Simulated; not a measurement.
# KF (Pm-3m): converging a phonon calculation, part 2 of 3

Wanted: convergence of the phonons of KF (Pm-3m) against cost.

DFT LDA, scalar-relativistic, plane waves, PAW; PAW set soft_1.

So far, highest frequency on the path or at a solved wavevector (cm⁻¹): step 3 (response at finite wavevector) 337; step 4 (q mesh 2×2×2) 337. The relaxed cell has a = 3.083 Å (conventional setting).

### 7. Side by side

Times are for 4 threads of Arm Neoverse V2, shared host. Results by setting:

| no. | q mesh | k-mesh | mean frequency (cm⁻¹) | lowest frequency on the path (cm⁻¹) | time | memory (GiB) |
| --- | --- | --- | --- | --- | --- | --- |
| 1 | 2×2×2 | 8×8×8 | 174.9 | 0 | 6.8 s | 0.49 |
| 2 | 3×3×3 | 9×9×9 | 175.5 | 0 | 16 s | 0.66 |
| 3 | 6×6×6 | 12×12×12 | 175.6 | 0 | 4.5 min | 1.7 |

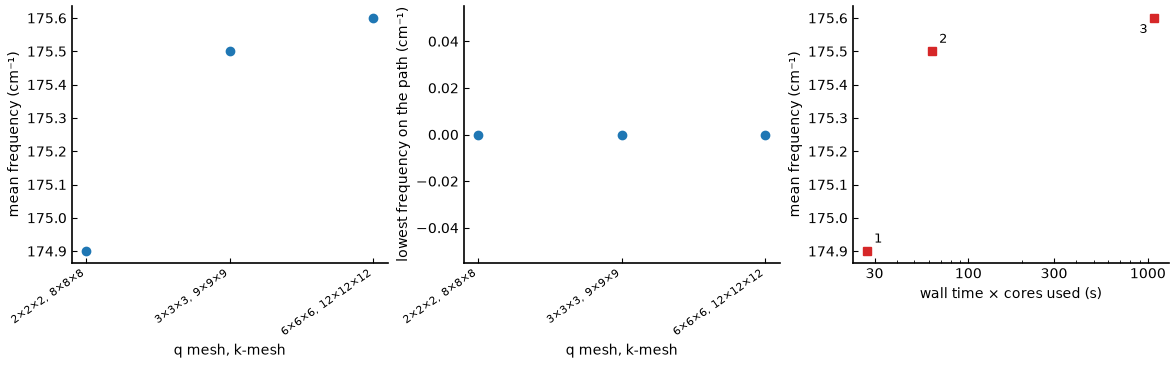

The series as plots; the last panel sets the first result against cost, with the runs numbered as in the table.

The phonon density of states has structure finer than the step of the table below, so its rows give means over 25 cm⁻¹, whole bins alone (the curve runs from 2.5 to 338 cm⁻¹). Peaks (cm⁻¹: height): 2×2×2, 8×8×8 82.5: 0.0246, 177.5: 0.0642, 232.5: 0.0375; 3×3×3, 9×9×9 82.5: 0.0244, 177.5: 0.062, 232.5: 0.0408; 6×6×6, 12×12×12 82.5: 0.0241, 177.5: 0.0612, 227.5: 0.0360.

The runs together. Table of phonon density of states by wavenumber; means over each step; values in 1/cm⁻¹/cell:

| wavenumber (cm⁻¹) | 2×2×2, 8×8×8 | 3×3×3, 9×9×9 | 6×6×6, 12×12×12 |
| --- | --- | --- | --- |
| 25 | 7.6e-4 | 7.3e-4 | 7.3e-4 |
| 50 | 0.00384 | 0.00363 | 0.00358 |
| 75 | 0.0187 | 0.0184 | 0.0181 |
| 100 | 0.0180 | 0.0178 | 0.0177 |
| 125 | 0.0162 | 0.0160 | 0.0161 |
| 150 | 0.0338 | 0.0322 | 0.0325 |
| 175 | 0.0537 | 0.0542 | 0.0553 |
| 200 | 0.0350 | 0.0376 | 0.0363 |
| 225 | 0.0295 | 0.0294 | 0.0296 |
| 250 | 0.0121 | 0.0118 | 0.0117 |
| 275 | 0.00892 | 0.00883 | 0.00897 |
| 300 | 0.00670 | 0.00666 | 0.00672 |
| 325 | 0.00281 | 0.00278 | 0.00276 |

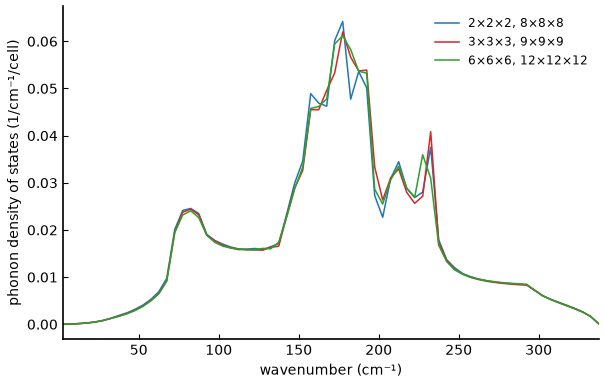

Phonon density of states, plotted against wavenumber.

The runs together, line C_V. The C_V by temperature; values in J/mol-atom/K:

| temperature (K) | 2×2×2, 8×8×8 | 3×3×3, 9×9×9 | 6×6×6, 12×12×12 |
| --- | --- | --- | --- |
| 0 | 0 | 0 | 0 |
| 50 | 5.83 | 5.75 | 5.74 |
| 100 | 15.1 | 15.1 | 15.1 |
| 150 | 19.6 | 19.6 | 19.6 |
| 200 | 21.7 | 21.7 | 21.7 |
| 250 | 22.8 | 22.8 | 22.8 |
| 300 | 23.4 | 23.4 | 23.4 |
| 350 | 23.8 | 23.8 | 23.8 |
| 400 | 24.1 | 24.0 | 24.0 |
| 450 | 24.2 | 24.2 | 24.2 |
| 500 | 24.4 | 24.4 | 24.4 |
| 550 | 24.5 | 24.5 | 24.5 |
| 600 | 24.5 | 24.5 | 24.5 |
| 650 | 24.6 | 24.6 | 24.6 |
| 700 | 24.6 | 24.6 | 24.6 |
| 750 | 24.7 | 24.7 | 24.7 |
| 800 | 24.7 | 24.7 | 24.7 |
| 850 | 24.7 | 24.7 | 24.7 |
| 900 | 24.8 | 24.8 | 24.8 |
| 950 | 24.8 | 24.8 | 24.8 |
| 1000 | 24.8 | 24.8 | 24.8 |

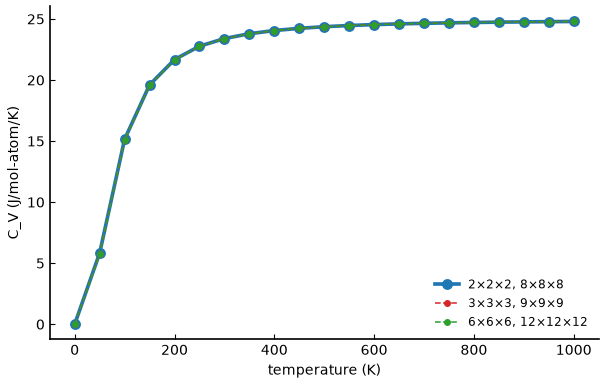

C_V against temperature.

### 8. Another k mesh, k-mesh 2×2×2, q mesh 2×2×2

The k mesh is changed to 2×2×2 on a small fixed q mesh, to find the coarsest that serves.

input.yaml reads:

```yaml
crystal:
  lattice:
    - [3.0831865733, 0.0, 0.0]
    - [0.0, 3.0831865733, 0.0]
    - [0.0, 0.0, 3.0831865733]
  atoms:
    - { symbol: K, position: [0.0, 0.0, 0.0] }
    - { symbol: F, position: [0.5, 0.5, 0.5] }
kpoints:
  mp_grid: { grid: [2, 2, 2] }
hamiltonian:
  xc: lda
  pseudopotentials: { kind: paw, paw: { folder: soft_1 }, xc_functional: pbe }
scf:
  occupations: { method: fixed }
output:
  eigenvalues: true
phonons:
  method: dfpt
  dielectric: true
  rigid_motions: translations
  qmesh: [2, 2, 2]
  temperatures: { t_max: 1000, t_step: 50 }
  qpath:
    path:
      - [[0.0, 0.0, 0.0], [0.0, 0.5, 0.0], [0.5, 0.5, 0.0], [0.0, 0.0, 0.0], [0.5, 0.5, 0.5], [0.0, 0.5, 0.0]]
      - [[0.5, 0.5, 0.5], [0.5, 0.5, 0.0]]
    npoints: 10
```

Command:

```sh
$ dft run input.yaml --threads 4 --pin off --max-ram 10240MiB --backend cpu --events-out ev --progress --plain --runs-dir out
```

Numbers of over 12 decimals in the logs are rounded to 6 here.

Output:

```text
[...]
Crystal: 2 atoms, lattice volume = 29.309 Å³
Basis set: ecut = 420 eV, 587 PW (Γ), exchange–correlation on 48×48×48 points (8 copies of the dense FFT grid, shifted against one another)
Bands: 12, of which v1, the nominal top of the filled ones, is band 8 counted from 1 (7 counted from 0)
Symmetry: 48 space group operations
k-points: 6 of 8 (irreducible under 8 space group operations)
[...]
SCF iter   1: F=—  HF=-2295.614508 eV  |F-HF|=—  |Δ(HF+E_count)|=         —  Δρ=2.17e-1  dr2=1.16e1  ethr=3.10e-3  ⟨swp⟩=5.0  Hψ=400  notcnv=0  defer=5
[...]
SCF iter  10: F=-2292.521457 eV  HF=-2292.521457 eV  |F-HF|=0.00e0  |Δ(HF+E_count)|=  5.09e-11  Δρ=7.64e-8  dr2=1.46e-12  ethr=1.00e-12  ⟨swp⟩=6.3  Hψ=369  notcnv=0
SCF 1 converged in 10 iterations: F = -2292.521457 eV  dr2 = 1.46e-12
[...]
DFPT response loops at Γ: preconditioner auto → none (the input reference at scf.mixing.eps_inf says where Resta's filter doesn't serve); β = 0.50; Broyden in place of MSR1
── the response to a field inside a basis, on 4×4×4 k-points: an SCF that follows is theirs, and a resumed run solves both again ──
Bands: 9, of which v1, the nominal top of the filled ones, is band 8 counted from 1 (7 counted from 0)
k-points: 4 of 64
[...]
Eigensolver: Dense (4 Hₖ)
SCF iter   1: F=—  HF=-2292.685029 eV  |F-HF|=—  |Δ(HF+E_count)|=         —  Δρ=4.39e-3  dr2=4.89e-3  ethr=1.00e-1
[...]
SCF iter   5: F=-2292.683714 eV  HF=-2292.683714 eV  |F-HF|=8.29e-9  |Δ(HF+E_count)|=   3.49e-7  Δρ=9.37e-6  dr2=1.14e-8  ethr=1.03e-8
SCF 1 converged in 5 iterations: F = -2292.683714 eV  dr2 = 1.14e-8
[...]
WARN: field response: ε∞ stands inside a basis, on 4×4×4 points; the force constants stand on the 2×2×2 k-mesh, whose period is 9.56 times the interband length at k = (0.0000, 0.0000, 0.0000), direct gap 7.148 eV, under 14: take them and everything formed from them as unconverged, and compare with a denser kpoints.mp_grid
[...]
SCF converged after 10 iterations
Free energy (F): -2292.521457 eV
[...]
Internal energy: -2292.521457 eV  (E = F + TS)
E sigma→0 (E₀):  -2292.521457 eV
Fermi energy:    3.731921 eV
[...]
--- Band table (eV; the first three rows and the last of 6) ---
  k-point 0: bands = [... 4 lower, -5.5355, 3.7287, 3.7287, 3.7287, 10.8767, 11.9012, 11.9012, 18.3482]
  k-point 1: bands = [... 4 lower, -5.3332, 2.1829, 3.4986, 3.4986, 13.1051, 13.9264, 15.9832, 16.8332]
  k-point 2: bands = [... 4 lower, -5.2007, 3.0942, 3.0942, 3.7319, 12.3861, 12.9850, 16.0565, 16.0565]
  k-point 5: bands = [... 4 lower, -6.4071, 2.2940, 2.2940, 2.2940, 14.7591, 14.7591, 14.7591, 20.2637]
--- Phonons (Γ-DFPT): 2 representative perturbations + reference, on 6 of 8 k-points (Σ response iterations 6) ---
  k mesh reduced under 8 symmetry operations, with k and −k counted as one. Each operation leaves every solved perturbation unchanged. A smaller set is not considered because the run solves the response to a homogeneous field
  ASR residual: 4.244e-5 → 0.000e0 eV/Å²; symmetrization residual: 7.121e-7 eV/Å²
  ASR residual per site (eV/Å²): 1.34e-5 4.24e-5
  Γ frequencies (cm⁻¹): 0.00 0.00 0.00 143.20 143.20 143.20
  ε∞ (high-frequency dielectric tensor):
        2.311768    -0.000000     0.000000
       -0.000000     2.311768     0.000000
        0.000000     0.000000     2.311768
  ε⁰ (static dielectric tensor: ions relaxed, cell fixed):
       11.384146    -0.000000    -0.000000
       -0.000000    11.384146    -0.000000
       -0.000000    -0.000000    11.384146
  ε⁰ − ε∞ (ionic part):
        9.072378     0.000000    -0.000000
        0.000000     9.072378    -0.000000
       -0.000000    -0.000000     9.072378
  softest optical mode at Γ: 143.20 cm⁻¹; the repairs (sum rule, projections) moved no ω² at Γ by more than (0.82 cm⁻¹)²
  Born effective charges Z* (e; rows j = field, columns β = displacement):
    site 0:
         1.19033    0.00000    0.00000
        -0.00000    1.19033    0.00000
         0.00000    0.00000    1.19033
    site 1:
        -1.19033   -0.00000    0.00000
         0.00000   -1.19033    0.00000
         0.00000    0.00000   -1.19033
  Z* charge neutrality: 3.370e-3 e pre-enforcement
  solved inside a basis spanned on kpoints, on 4×4×4 k-points, its susceptibility summed on 8×8×8: ε∞ is read to err by 4.7e-3, Z* by 4.8e-2 e (field_mesh: kpoints solves on kpoints); Z* is corrected for what the basis lacks
  optical modes at Γ without the LO–TO term, one row a degenerate level:
      ω (cm⁻¹)  modes    IR ((D/Å)²/amu)
        143.20      3             7.6700
  optical modes at Γ + LO–TO along q̂ = [1.0000, 0.0000, 0.0000]:
      ω (cm⁻¹)  modes    IR ((D/Å)²/amu)
        143.20      2             5.1133
        317.79      1             2.5567
  optical modes at Γ + LO–TO along q̂ = [0.0000, 1.0000, 0.0000]:
      ω (cm⁻¹)  modes    IR ((D/Å)²/amu)
        143.20      2             5.1133
        317.79      1             2.5567
  optical modes at Γ + LO–TO along q̂ = [0.0000, 0.0000, 1.0000]:
      ω (cm⁻¹)  modes    IR ((D/Å)²/amu)
        143.20      2             5.1133
        317.79      1             2.5567
--- Phonons (arbitrary-q DFPT): 4 irreducible q on the 2×2×2 mesh ---
[...]
interpolated dispersion: 63 rows × 6 modes
[...]
```

Run time: 3.1 s. Hardware: 4 threads of Arm Neoverse V2, shared host; peak memory 0.41 GiB.

The run finished; it serves as a test, and its numbers are not taken as the result.

### 9. Another k mesh, k-mesh 4×4×4, q mesh 2×2×2

The k mesh is changed to 4×4×4 on a small fixed q mesh, to find the coarsest that serves.

Edit input.yaml of step 8 so:

```diff
@@ -9,3 +9,3 @@
 kpoints:
-  mp_grid: { grid: [2, 2, 2] }
+  mp_grid: { grid: [4, 4, 4] }
 hamiltonian:
```

Output:

```text
[...]
Crystal: 2 atoms, lattice volume = 29.309 Å³
Basis set: ecut = 420 eV, 587 PW (Γ), exchange–correlation on 48×48×48 points (8 copies of the dense FFT grid, shifted against one another)
Bands: 12, of which v1, the nominal top of the filled ones, is band 8 counted from 1 (7 counted from 0)
Symmetry: 48 space group operations
k-points: 18 of 64 (irreducible under 8 space group operations, time reversal used)
[...]
SCF iter   1: F=—  HF=-2296.065675 eV  |F-HF|=—  |Δ(HF+E_count)|=         —  Δρ=2.35e-1  dr2=1.37e1  ethr=3.10e-3  ⟨swp⟩=4.7  Hψ=1230  notcnv=0  defer=12
[...]
SCF iter  10: F=-2292.678785 eV  HF=-2292.678785 eV  |F-HF|=1.82e-12  |Δ(HF+E_count)|=  4.01e-10  Δρ=8.28e-8  dr2=1.78e-12  ethr=1.00e-12  ⟨swp⟩=6.6  Hψ=1138  notcnv=0
SCF 1 converged in 10 iterations: F = -2292.678785 eV  dr2 = 1.78e-12
[...]
Bands: 9, of which v1, the nominal top of the filled ones, is band 8 counted from 1 (7 counted from 0)
k-points: 4 of 64
[...]
Eigensolver: Dense (4 Hₖ)
SCF iter   1: F=—  HF=-2292.682322 eV  |F-HF|=—  |Δ(HF+E_count)|=         —  Δρ=8.23e-4  dr2=2.71e-5  ethr=1.00e-1
[...]
SCF iter   4: F=-2292.682310 eV  HF=-2292.682310 eV  |F-HF|=5.30e-10  |Δ(HF+E_count)|=   1.26e-6  Δρ=1.47e-5  dr2=1.63e-8  ethr=2.57e-8
SCF 1 converged in 4 iterations: F = -2292.682310 eV  dr2 = 1.63e-8
[...]
SCF converged after 10 iterations
Free energy (F): -2292.678785 eV
[...]
Internal energy: -2292.678785 eV  (E = F + TS)
E sigma→0 (E₀):  -2292.678785 eV
Fermi energy:    3.633029 eV
[...]
--- Band table (eV; the first three rows and the last of 18) ---
  k-point 0: bands = [... 4 lower, -5.5551, 3.6315, 3.6315, 3.6315, 10.8528, 11.8911, 11.8911, 18.3348]
  k-point 1: bands = [... 4 lower, -5.4556, 2.7943, 3.5222, 3.5222, 12.3998, 12.4164, 13.6532, 17.4696]
  k-point 2: bands = [... 4 lower, -5.3526, 2.1031, 3.4034, 3.4034, 13.0961, 13.8897, 15.9570, 16.8136]
  k-point 17: bands = [... 4 lower, -6.4248, 2.2125, 2.2125, 2.2125, 14.7230, 14.7230, 14.7230, 20.2488]
[...]
ASR residual: 5.214e-5 → 0.000e0 eV/Å²; symmetrization residual: 1.392e-7 eV/Å²
  ASR residual per site (eV/Å²): 9.97e-6 5.21e-5
  Γ frequencies (cm⁻¹): 0.00 0.00 0.00 180.70 180.70 180.70
  ε∞ (high-frequency dielectric tensor):
        2.311621     0.000000     0.000000
        0.000000     2.311621     0.000000
        0.000000     0.000000     2.311621
  ε⁰ (static dielectric tensor: ions relaxed, cell fixed):
        8.006982    -0.000000     0.000000
       -0.000000     8.006982     0.000000
        0.000000     0.000000     8.006982
  ε⁰ − ε∞ (ionic part):
        5.695361    -0.000000     0.000000
       -0.000000     5.695361     0.000000
        0.000000     0.000000     5.695361
[...]
Born effective charges Z* (e; rows j = field, columns β = displacement):
    site 0:
         1.19005    0.00000    0.00000
        -0.00000    1.19005    0.00000
         0.00000    0.00000    1.19005
    site 1:
        -1.19005   -0.00000    0.00000
         0.00000   -1.19005    0.00000
         0.00000    0.00000   -1.19005
  Z* charge neutrality: 3.509e-3 e pre-enforcement
[...]
optical modes at Γ without the LO–TO term, one row a degenerate level:
      ω (cm⁻¹)  modes    IR ((D/Å)²/amu)
        180.70      3             7.6664
  optical modes at Γ + LO–TO along q̂ = [1.0000, 0.0000, 0.0000]:
      ω (cm⁻¹)  modes    IR ((D/Å)²/amu)
        180.70      2             5.1110
        336.30      1             2.5555
  optical modes at Γ + LO–TO along q̂ = [0.0000, 1.0000, 0.0000]:
      ω (cm⁻¹)  modes    IR ((D/Å)²/amu)
        180.70      2             5.1110
        336.30      1             2.5555
  optical modes at Γ + LO–TO along q̂ = [0.0000, 0.0000, 1.0000]:
      ω (cm⁻¹)  modes    IR ((D/Å)²/amu)
        180.70      2             5.1110
        336.30      1             2.5555
--- Phonons (arbitrary-q DFPT): 4 irreducible q on the 2×2×2 mesh ---
[...]
interpolated dispersion: 63 rows × 6 modes
[...]
```

Wall time 3.8 s (4 threads); peak memory 0.4 GiB; 12 s of CPU time.

The run finished; it serves as a test, and its numbers are not taken as the result.

### 10. Another k mesh, k-mesh 6×6×6, q mesh 2×2×2

The k mesh is changed to 6×6×6 on a small fixed q mesh, to find the coarsest that serves.

Edit input.yaml of step 9 so:

```diff
@@ -9,3 +9,3 @@
 kpoints:
-  mp_grid: { grid: [4, 4, 4] }
+  mp_grid: { grid: [6, 6, 6] }
 hamiltonian:
```

Output:

```text
[...]
Crystal: 2 atoms, lattice volume = 29.309 Å³
Basis set: ecut = 420 eV, 587 PW (Γ), exchange–correlation on 48×48×48 points (8 copies of the dense FFT grid, shifted against one another)
Bands: 12, of which v1, the nominal top of the filled ones, is band 8 counted from 1 (7 counted from 0)
Symmetry: 48 space group operations
k-points: 40 of 216 (irreducible under 8 space group operations, time reversal used)
[...]
optical modes at Γ + LO–TO along q̂ = [0.0000, 1.0000, 0.0000]:
      ω (cm⁻¹)  modes    IR ((D/Å)²/amu)
        180.81      2             5.1325
        336.85      1             2.5662
  optical modes at Γ + LO–TO along q̂ = [0.0000, 0.0000, 1.0000]:
      ω (cm⁻¹)  modes    IR ((D/Å)²/amu)
        180.81      2             5.1325
        336.85      1             2.5662
--- Phonons (arbitrary-q DFPT): 4 irreducible q on the 2×2×2 mesh ---
[...]
interpolated dispersion: 63 rows × 6 modes
[...]
[key lines of the parts left out:]
SCF converged after 10 iterations
Free energy (F): -2292.679712 eV
Fermi energy:    3.632272 eV
```

Elapsed: 4.7 s, on 4 threads; peak memory 0.44 GiB; 17 s of CPU time.

The highest optical mode at the zone centre (no LO-TO term) is 180.8 cm⁻¹, +0.0 cm⁻¹ against the base run.

### 11. Another k mesh, q mesh 2×2×2

The k mesh is changed to 8×8×8 on a small fixed q mesh, to find the coarsest that serves.

Edit input.yaml of step 10 so:

```diff
@@ -9,3 +9,3 @@
 kpoints:
-  mp_grid: { grid: [6, 6, 6] }
+  mp_grid: { grid: [8, 8, 8] }
 hamiltonian:
```

Output:

```text
[...]
Crystal: 2 atoms, lattice volume = 29.309 Å³
Basis set: ecut = 420 eV, 587 PW (Γ), exchange–correlation on 48×48×48 points (8 copies of the dense FFT grid, shifted against one another)
Bands: 12, of which v1, the nominal top of the filled ones, is band 8 counted from 1 (7 counted from 0)
Symmetry: 48 space group operations
k-points: 75 of 512 (irreducible under 8 space group operations, time reversal used)
[...]
optical modes at Γ + LO–TO along q̂ = [0.0000, 1.0000, 0.0000]:
      ω (cm⁻¹)  modes    IR ((D/Å)²/amu)
        180.81      2             5.1325
        336.84      1             2.5663
  optical modes at Γ + LO–TO along q̂ = [0.0000, 0.0000, 1.0000]:
      ω (cm⁻¹)  modes    IR ((D/Å)²/amu)
        180.81      2             5.1325
        336.84      1             2.5663
--- Phonons (arbitrary-q DFPT): 4 irreducible q on the 2×2×2 mesh ---
[...]
interpolated dispersion: 63 rows × 6 modes
[...]
[key lines of the parts left out:]
SCF converged after 10 iterations
Free energy (F): -2292.679552 eV
Fermi energy:    3.632211 eV
```

It took 7.9 s on 4 threads; peak memory 0.49 GiB.

Frequencies (cm⁻¹) solved at each irreducible wavevector; negative means imaginary. Frequencies by wavevector, by row:

| q in reciprocal lattice units | star | mode 1 | mode 2 | mode 3 | mode 4 | mode 5 | mode 6 |
| --- | --- | --- | --- | --- | --- | --- | --- |
| 0 0 0 | 1 | 0 | 0 | 0 | 180.8 | 180.8 | 180.8 |
| 0 0 -0.5 | 3 | 87 | 87 | 155.4 | 155.4 | 234.5 | 295.3 |
| 0 -0.5 -0.5 | 3 | 67.9 | 138.2 | 182.8 | 182.8 | 231.1 | 231.1 |
| -0.5 -0.5 -0.5 | 1 | 172.5 | 172.5 | 172.5 | 229.8 | 229.8 | 229.8 |

The highest optical mode at the zone centre (no LO-TO term) is 180.8 cm⁻¹, +0.0 cm⁻¹ against the base run.

### 12. Another k mesh, k-mesh 12×12×12, q mesh 2×2×2

The k mesh is changed to 12×12×12 on a small fixed q mesh, to find the coarsest that serves.

Edit input.yaml of step 11 so:

```diff
@@ -9,3 +9,3 @@
 kpoints:
-  mp_grid: { grid: [8, 8, 8] }
+  mp_grid: { grid: [12, 12, 12] }
 hamiltonian:
```

Output:

```text
[...]
Crystal: 2 atoms, lattice volume = 29.309 Å³
Basis set: ecut = 420 eV, 587 PW (Γ), exchange–correlation on 48×48×48 points (8 copies of the dense FFT grid, shifted against one another)
Bands: 12, of which v1, the nominal top of the filled ones, is band 8 counted from 1 (7 counted from 0)
Symmetry: 48 space group operations
k-points: 196 of 1728 (irreducible under 8 space group operations, time reversal used)
[...]
optical modes at Γ + LO–TO along q̂ = [0.0000, 1.0000, 0.0000]:
      ω (cm⁻¹)  modes    IR ((D/Å)²/amu)
        180.81      2             5.1325
        336.85      1             2.5663
  optical modes at Γ + LO–TO along q̂ = [0.0000, 0.0000, 1.0000]:
      ω (cm⁻¹)  modes    IR ((D/Å)²/amu)
        180.81      2             5.1325
        336.85      1             2.5663
--- Phonons (arbitrary-q DFPT): 4 irreducible q on the 2×2×2 mesh ---
[...]
interpolated dispersion: 63 rows × 6 modes
[...]
[key lines of the parts left out:]
SCF converged after 10 iterations
Free energy (F): -2292.679656 eV
Fermi energy:    3.632237 eV
```

Elapsed: 19 s, on 4 threads; peak memory 0.68 GiB.

Frequencies (cm⁻¹) solved at each irreducible wavevector; negative means imaginary. Frequencies by wavevector, by row:

| q in reciprocal lattice units | star | mode 1 | mode 2 | mode 3 | mode 4 | mode 5 | mode 6 |
| --- | --- | --- | --- | --- | --- | --- | --- |
| 0 0 0 | 1 | 0 | 0 | 0 | 180.8 | 180.8 | 180.8 |
| 0 0 -0.5 | 3 | 87 | 87 | 155.4 | 155.4 | 234.5 | 295.3 |
| 0 -0.5 -0.5 | 3 | 67.9 | 138.2 | 182.8 | 182.8 | 231.1 | 231.1 |
| -0.5 -0.5 -0.5 | 1 | 172.5 | 172.5 | 172.5 | 229.9 | 229.9 | 229.9 |

The highest optical mode at the zone centre (no LO-TO term) is 180.8 cm⁻¹, +0.0 cm⁻¹ against the base run.

(Part 2 of 3 ends here.)

[Logs are printed without paths, hosts, clocks, repeated set-up lines and the standing remarks that a program may print on its own settings, such as how far it seeks lower states.]

[Hosts, paths, dates, database ids (printed as entryN), source tags and the programs' standing remarks are cut or masked in the printed files.]
